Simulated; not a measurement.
# O interstitial in MgF₂: how the atoms around it move

An O interstitial in MgF₂, a crystal with space group P4₂/mnm: neutral, in a supercell of 73 atoms whose total spin moment was set to 2 μB. The atoms were relaxed with PBEsol.

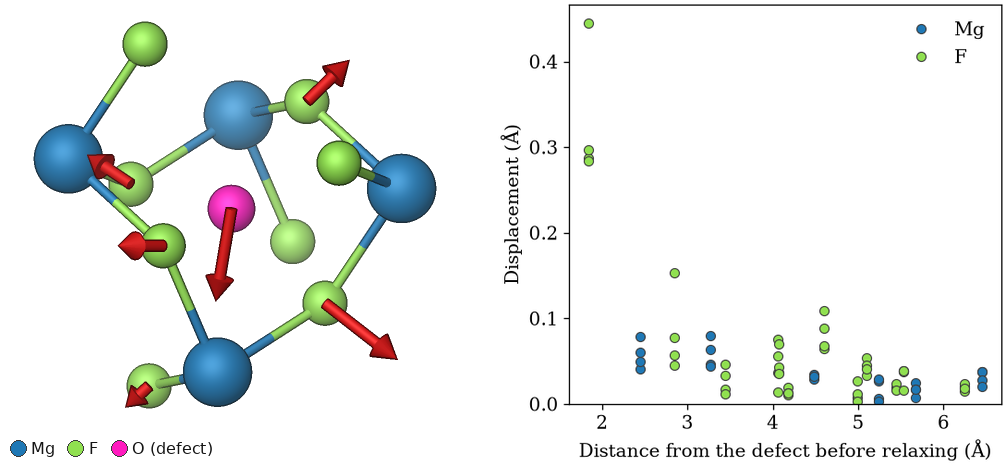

Left: the surroundings of the defect before relaxing, with arrows 3 times as long as the displacements. Right: how far each other atom moves.

The nearest neighbours of the O atom are four F. Their distance from it grows from 1.84 to 2.21 Å on average. They don't all do so alike: afterwards they lie between 2.07 and 2.50 Å away. Two Mg and one F from farther out come as near as that, 2.11–2.61 Å away. O itself leaves the site's centre by 0.45 Å. The largest displacement of another atom is 0.44 Å; beyond 4.6 Å, half the shortest distance between a defect and its periodic image, no atom moves by more than 0.11 Å.

Measured cost: 8.1 min on 4 threads of Arm Neoverse V1, shared host (relaxation of atoms, PBEsol, spin-polarised, Mg24OF48, 73 atoms, k-mesh 1×1×1, cutoff 420 eV).
